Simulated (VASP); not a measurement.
# BaZrO3: pressure against volume scale, fitted and tested on a withheld row

System: BaZrO3, 1 Ba, 1 Zr and 3 O in the cell, space group Pm-3m. From the study “BaZrO3: structure and properties in VASP”.

Method: LDA; plane waves and PAW (Ba_sv, Zr_sv, O) (VASP 6.6.1). Settings shared by all rows: PAW datasets (Ba_sv, Zr_sv, O), PAW release LDA 64, 5×5×5 k-mesh, ENCUT 520 eV, ISMEAR -1, SIGMA 0.05 eV. Semilocal functionals usually underestimate gaps. No search among competing phases was made, and a listed structure need not be the one stable at ambient conditions. All values are for a static lattice at zero temperature.

The table, with one value held back:

```tsv
volume scale	pressure (GPa)
0.94	?
0.96	7.76
0.98	3.66
1	-0.03
1.02	-3.34
1.04	-6.30
1.06	-8.96
```

Q: Choose a law, fit it, and give the withheld pressure (volume scale = 0.94).

**Law.** The bulk modulus is B = −dP/d ln V, and it changes with volume, so the pressure is fitted as a parabola in u = ln(V/1). In symbols, P = c0 + c1 u + c2 u², with pressure in GPa.

**Fit.** Least squares on 6 rows gives c0 = -0.023241, c1 = -175.141 and c2 = 376.232.

```tsv
volume scale	u	computed	fit	computed − fit
0.96	-0.040822	7.76	7.753	0.007
0.98	-0.020203	3.66	3.669	-0.009
1	0	-0.03	-0.023	-0.007
1.02	0.019803	-3.34	-3.344	0.004
1.04	0.039221	-6.30	-6.314	0.014
1.06	0.058269	-8.96	-8.951	-0.009
```

At V = 1, where u = 0, the slope gives B = −dP/d ln V = 175 GPa. The fit crosses zero pressure at u = -1.3e-4, V = 0.9999.

**Prediction.** At volume scale = 0.94, u = -0.061875, so the law predicts 12.254 GPa. The computed value is 12.34 GPa, 0.086 above the prediction (0.7 % of it). The row lies beyond the fitted rows, so this is an extrapolation. The miss is 10 times the rms residual of the fit, 0.009.

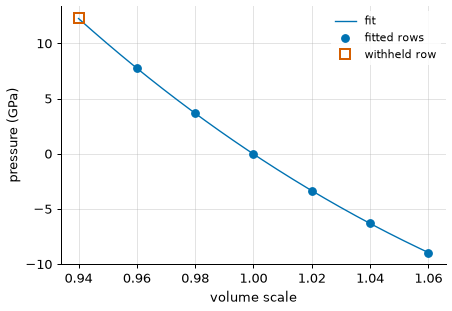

The rows, the fitted law and the withheld row.

Wall times in the study that this comes from, which may hold more runs than are used here (VASP, SCF, LDA, BaZrO3, 5 atoms, k-mesh 5×5×5, cutoff 520 eV): 7 runs, 8.8 to 9.8 s each, on 2 MPI ranks of AMD EPYC 7R43 (Zen 3), shared host.

[Lines on the potential files, build, host, timing and source positions are cut from VASP's logs without a mark.]

[Logs are printed without paths, hosts, clocks, repeated set-up lines and the standing remarks that a program may print on its own settings, such as how far it seeks lower states.]

[Hosts, paths, dates, database ids (printed as entryN), source tags and the programs' standing remarks are cut or masked in the printed files.]

[A measured line is paired with the nearest computed mode of its activity, which favours agreement.]

[In band tables of VASP the shares of atoms and orbitals are scaled to a sum of 1 inside the atoms' spheres.]
